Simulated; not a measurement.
# CH4BNS: single points with varied inputs, part 2 of 2

Gaussian basis; the settings change from run to run. The steps go on from the part before.

## (7) wPBEh/aug-cc-pVDZ

Options: atoms shaken by 0.15 Å, high accuracy.

Input file in.yaml:

```yaml
crystal:
  periodic: [false, false, false]
  atoms:
    - {symbol: N, position_ang: [-0.709826, 1.469296, -0.164874]}
    - {symbol: B, position_ang: [-0.507111, -0.034979, -0.167750]}
    - {symbol: C, position_ang: [0.574135, -1.363742, 0.167546]}
    - {symbol: S, position_ang: [-0.290650, -1.436064, -1.247542]}
    - {symbol: H, position_ang: [-1.369278, 1.980135, -1.097845]}
    - {symbol: H, position_ang: [-0.028711, 2.072959, 0.755323]}
    - {symbol: H, position_ang: [1.609160, -1.323097, 0.305630]}
    - {symbol: H, position_ang: [0.079431, -1.690266, 1.443208]}
basis:
  gaussian: {orbitals: aug-cc-pVDZ}
hamiltonian: {xc: {name: wPBEh}}
accuracy: high
output: {forces: true}
```

Launch:

```
dft run in.yaml --threads 2 --pin off --events-out ev --progress --plain --max-ram 4352MiB
```

Output (excerpt; [...] marks lines left out):

```text
Functional definition: wPBEh
  name "wPBEh"
  cite "Heyd, Scuseria & Ernzerhof, J. Chem. Phys. 118, 8207 (2003) doi:10.1063/1.1564060"
  cite "Krukau, Vydrov, Izmaylov & Scuseria, J. Chem. Phys. 125, 224106 (2006) doi:10.1063/1.2404663"
  cite "Heyd & Scuseria, J. Chem. Phys. 120, 7274 (2004) doi:10.1063/1.1668634"
  cite "Ernzerhof & Perdew, J. Chem. Phys. 109, 3313 (1998) doi:10.1063/1.476928"
  cite "Perdew, Burke & Ernzerhof, Phys. Rev. Lett. 77, 3865 (1996) doi:10.1103/PhysRevLett.77.3865"
  parent pbe
[...]
2643 factors; integrals over basis functions are off by at most 3.7e-9 eV
163 factors; integrals over basis functions are off by at most 1.4e-9 eV
[...]
mean field -14093.79547281 eV, -517.9374305081 hartree, gradient 1.9e-8 eV, S^2 0.000000; 0 other end points of the search recorded, 0 dependent functions left out
[...]
reference -14093.79548096 eV, -517.9374308076 hartree; 19, 19 occupied and 113, 113 virtual orbitals, 2643 factors
Total energy: -14093.79548096 eV, -517.9374308076 hartree
Atom 0 at    -0.709826     1.469296    -0.164874 Å, force     0.509214    -0.553197     0.406370 eV/Å
Atom 1 at    -0.507111    -0.034979    -0.167750 Å, force     2.772517     2.287073    -0.838510 eV/Å
Atom 2 at     0.574135    -1.363742     0.167546 Å, force    -3.133584     2.391624     8.067508 eV/Å
Atom 3 at    -0.290650    -1.436064    -1.247542 Å, force    -2.941714    -0.640279    -3.398581 eV/Å
Atom 4 at    -1.369278     1.980135    -1.097845 Å, force     3.048758    -1.665429     4.380531 eV/Å
Atom 5 at    -0.028711     2.072959     0.755323 Å, force    -3.380296    -2.070177    -4.363307 eV/Å
Atom 6 at     1.609160    -1.323097     0.305630 Å, force     1.862117     0.280076    -0.299511 eV/Å
Atom 7 at     0.079431    -1.690266     1.443208 Å, force     1.262989    -0.029691    -3.954500 eV/Å
Dipole moment:    -0.004652     0.532334     0.107649 e Å
```

It took 12 s on 2 threads of Arm Neoverse V1, shared host; peak memory 0.57 GiB.

Largest force 8.979 eV/Å, dipole 2.61 D.

## (8) B3LYP5/def2-TZVPP

Options: multiplicity 3, atoms shaken by 0.08 Å, a grid of angular degree 47.

Input file in.yaml:

```yaml
crystal:
  periodic: [false, false, false]
  atoms:
    - {symbol: N, position_ang: [-0.368365, 1.452835, -0.173890]}
    - {symbol: B, position_ang: [-0.141345, 0.108631, -0.256225]}
    - {symbol: C, position_ang: [0.507364, -0.998649, 0.401629]}
    - {symbol: S, position_ang: [-0.425143, -1.097786, -1.250002]}
    - {symbol: H, position_ang: [-1.058342, 2.044109, -0.818901]}
    - {symbol: H, position_ang: [-0.098601, 1.964130, 0.491698]}
    - {symbol: H, position_ang: [1.652069, -1.195171, 0.285187]}
    - {symbol: H, position_ang: [0.307407, -1.804757, 1.372174]}
basis:
  gaussian: {orbitals: def2-TZVPP, final_grid: {core_spheres: 20, valence_spheres: 16, degree: 47}}
magnetization: {spin_polarized: true, initial_magnetization: 2}
hamiltonian: {xc: {name: B3LYP5}}
```

The command is unchanged.

Output (excerpt; [...] marks lines left out):

```text
Functional definition: B3LYP5
  name "B3LYP5"
  cite "Stephens, Devlin, Chabalowski & Frisch, J. Phys. Chem. 98, 11623 (1994) doi:10.1021/j100096a001"
  cite "Becke, Phys. Rev. A 38, 3098 (1988) doi:10.1103/PhysRevA.38.3098"
  cite "Lee, Yang & Parr, Phys. Rev. B 37, 785 (1988) doi:10.1103/PhysRevB.37.785"
  cite "Vosko, Wilk & Nusair, Can. J. Phys. 58, 1200 (1980) doi:10.1139/p80-159"
[...]
1036 factors; their error is unknown
[...]
mean field -14096.81390847 eV, -518.0483559727 hartree, gradient 1.3e-5 eV, S^2 2.007399; 4 other end points of the search recorded, 0 dependent functions left out
reference -14096.81415585 eV, -518.0483650638 hartree; 20, 18 occupied and 171, 173 virtual orbitals, 1036 factors
Total energy: -14096.81415585 eV, -518.0483650638 hartree
```

Run time: 16 s. Hardware: 2 threads of Arm Neoverse V1, shared host; peak memory 0.51 GiB.

⟨S²⟩ 2.007.

## (9) SPW92/def2-SVPD

This run has charge -1, multiplicity 2, atoms shaken by 0.03 Å, density fitting with cc-pVTZ-jkfit, a grid of angular degree 47.

Input file in.yaml:

```yaml
crystal:
  periodic: [false, false, false]
  atoms:
    - {symbol: N, position_ang: [-0.515038, 1.401753, -0.173007]}
    - {symbol: B, position_ang: [-0.195297, 0.019336, -0.316506]}
    - {symbol: C, position_ang: [0.622369, -1.069424, 0.387550]}
    - {symbol: S, position_ang: [-0.349905, -1.407510, -1.170127]}
    - {symbol: H, position_ang: [-1.087376, 1.880461, -0.877291]}
    - {symbol: H, position_ang: [-0.162446, 2.062539, 0.582537]}
    - {symbol: H, position_ang: [1.680457, -1.235521, 0.228704]}
    - {symbol: H, position_ang: [0.161216, -1.644167, 1.282132]}
basis:
  gaussian: {orbitals: def2-SVPD, fitting: {mean_field: cc-pVTZ-jkfit}, final_grid: {core_spheres: 20, valence_spheres: 16, degree: 47}}
total_charge: -1
magnetization: {spin_polarized: true, initial_magnetization: 1}
hamiltonian: {xc: {name: SPW92}}
output: {forces: true}
```

Same command.

Output (excerpt; [...] marks lines left out):

```text
Functional definition: SPW92
  name "SPW92"
  cite "Dirac, Proc. Camb. Phil. Soc. 26, 376 (1930) doi:10.1017/S0305004100016108"
  cite "Slater, Phys. Rev. 81, 385 (1951) doi:10.1103/PhysRev.81.385"
  cite "Perdew & Wang, Phys. Rev. B 45, 13244 (1992) doi:10.1103/PhysRevB.45.13244"
[...]
478 factors; integrals over basis functions are off by at most 1.6e-1 eV
[...]
mean field -14031.39168491 eV, -515.6441336014 hartree, gradient 1.6e-5 eV, S^2 0.750254; 7 other end points of the search recorded, 0 dependent functions left out
[...]
reference -14031.39172119 eV, -515.6441349347 hartree; 20, 19 occupied and 99, 100 virtual orbitals, 478 factors
Total energy: -14031.39172119 eV, -515.6441349347 hartree
Atom 0 at    -0.515038     1.401753    -0.173007 Å, force     0.424418    -0.752611     0.078196 eV/Å
Atom 1 at    -0.195297     0.019336    -0.316506 Å, force     0.430459     4.705362     2.427396 eV/Å
Atom 2 at     0.622369    -1.069424     0.387550 Å, force    -1.330021    -0.868325     1.292090 eV/Å
Atom 3 at    -0.349905    -1.407510    -1.170127 Å, force    -0.704177    -2.889351    -2.247733 eV/Å
Atom 4 at    -1.087376     1.880461    -0.877291 Å, force    -0.079206     0.026214     0.016566 eV/Å
Atom 5 at    -0.162446     2.062539     0.582537 Å, force    -0.221276    -1.056596    -0.676411 eV/Å
Atom 6 at     1.680457    -1.235521     0.228704 Å, force     0.788991     0.055112     0.053263 eV/Å
Atom 7 at     0.161216    -1.644167     1.282132 Å, force     0.690812     0.780195    -0.943366 eV/Å
Dipole moment:    -0.052770    -0.695537    -0.436631 e Å
```

It took 4 s on 2 threads of Arm Neoverse V1, shared host.

Largest force 5.312 eV/Å, ⟨S²⟩ 0.750.

## (10) BLYP/aug-pcseg-2

This run has atoms shaken by 0.03 Å, finite nuclei, the search for lower states set to off.

Input file in.yaml:

```yaml
crystal:
  periodic: [false, false, false]
  atoms:
    - {symbol: N, position_ang: [-0.510154, 1.421719, -0.185184]}
    - {symbol: B, position_ang: [-0.188844, 0.058801, -0.221793]}
    - {symbol: C, position_ang: [0.607855, -1.057699, 0.317027]}
    - {symbol: S, position_ang: [-0.430249, -1.381677, -1.189774]}
    - {symbol: H, position_ang: [-1.082717, 1.865649, -0.816840]}
    - {symbol: H, position_ang: [-0.179277, 2.003976, 0.566403]}
    - {symbol: H, position_ang: [1.633610, -1.237363, 0.268677]}
    - {symbol: H, position_ang: [0.217353, -1.669914, 1.271472]}
basis:
  gaussian: {orbitals: aug-pcseg-2, nuclear_model: gaussian}
hamiltonian: {xc: {name: BLYP}}
scf: {lower_state_search: off}
output: {forces: true}
```

Launched as before.

Output (excerpt; [...] marks lines left out):

```text
Functional definition: BLYP
  name "BLYP"
  cite "Becke, Phys. Rev. A 38, 3098 (1988) doi:10.1103/PhysRevA.38.3098"
  cite "Lee, Yang & Parr, Phys. Rev. B 37, 785 (1988) doi:10.1103/PhysRevB.37.785"
[...]
1154 factors; their error is unknown
[...]
mean field -14105.32739940 eV, -518.3612209938 hartree, gradient 8.0e-6 eV, S^2 0.000000; 0 other end points of the search recorded, 0 dependent functions left out
[...]
reference -14105.32779883 eV, -518.3612356723 hartree; 19, 19 occupied and 261, 261 virtual orbitals, 1154 factors
Total energy: -14105.32779883 eV, -518.3612356723 hartree
Atom 0 at    -0.510154     1.421719    -0.185184 Å, force     1.582763    -1.596888     1.816728 eV/Å
Atom 1 at    -0.188844     0.058801    -0.221793 Å, force    -0.624378     2.124483    -0.550910 eV/Å
Atom 2 at     0.607855    -1.057699     0.317027 Å, force    -1.444031    -2.373855     3.669223 eV/Å
Atom 3 at    -0.430249    -1.381677    -1.189774 Å, force    -0.422238    -0.829440    -1.101978 eV/Å
Atom 4 at    -1.082717     1.865649    -0.816840 Å, force    -1.587532     1.146886    -1.703498 eV/Å
Atom 5 at    -0.179277     2.003976     0.566403 Å, force     0.085584     0.264531     0.147935 eV/Å
Atom 6 at     1.633610    -1.237363     0.268677 Å, force     1.805910    -0.015565    -0.505775 eV/Å
Atom 7 at     0.217353    -1.669914     1.271472 Å, force     0.603921     1.279848    -1.771725 eV/Å
Dipole moment:     0.035680     0.464560     0.245333 e Å
Checks for a lower state left out: stability, starts, cluster_reference, orbital_swaps, neighbouring_geometries, increment
```

Run time: 3.7 s. Hardware: 2 threads of Arm Neoverse V1, shared host.

Largest force 4.603 eV/Å, dipole 2.53 D.

## (11) All runs side by side

```
             level  charge  multiplicity  geometry  functions  energy (eV)   time
   BLYP/cc-pVTZ-DK       0             1   relaxed        180   -14136.832   12 s
rPW86-PBE/def2-SVP       0             1    shaken         80   -14115.573  2.1 s
wPBEh/ANO-RCC-VTZP       0             1   relaxed        180   -14131.210   11 s
       RPA/cc-pVDZ       0             1   relaxed         80   -14086.007  8.5 s
  PBE0-DH/def2-SVP       0             1   relaxed         80   -14090.732  3.7 s
 wPBEh/aug-cc-pVDZ       0             1    shaken        132   -14093.795   12 s
 B3LYP5/def2-TZVPP       0             3    shaken        191   -14096.814   16 s
   SPW92/def2-SVPD      -1             2    shaken        119   -14031.392    4 s
  BLYP/aug-pcseg-2       0             1    shaken        280   -14105.328  3.7 s
```

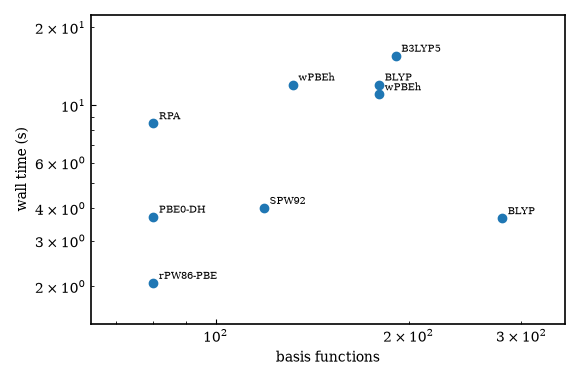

Wall time against the number of basis functions (shared host).

## (12) Results

The summary covers parts 1 to 2.

| quantity | value |
| --- | --- |
| runs | 9 |
| quickest | rPW86-PBE/def2-SVP, 2.1 s |
| slowest | B3LYP5/def2-TZVPP, 16 s |
| spread of total energies, same state and geometry | 50.8 eV |
| dipole, same state and geometry | 2.82 to 3.05 D |

In words: B3LYP5/def2-TZVPP took 8 times as long as rPW86-PBE/def2-SVP. The jobs differ in tasks and options as well as level. Total energies at one charge and spin differ by 51 eV between levels, so only differences within one level mean anything. Some of these runs are scalar-relativistic and others not, which shifts the totals of all-electron atoms past neon by eV; core potentials, where a basis has them, take the core out of the total altogether. At the PBE0-D4/def2-TZVP geometry and in the same state, runs without warnings or point charges leave forces up to 0.22 eV/Å (PBE0-DH/def2-SVP), against 9.0 eV/Å where the atoms were moved.
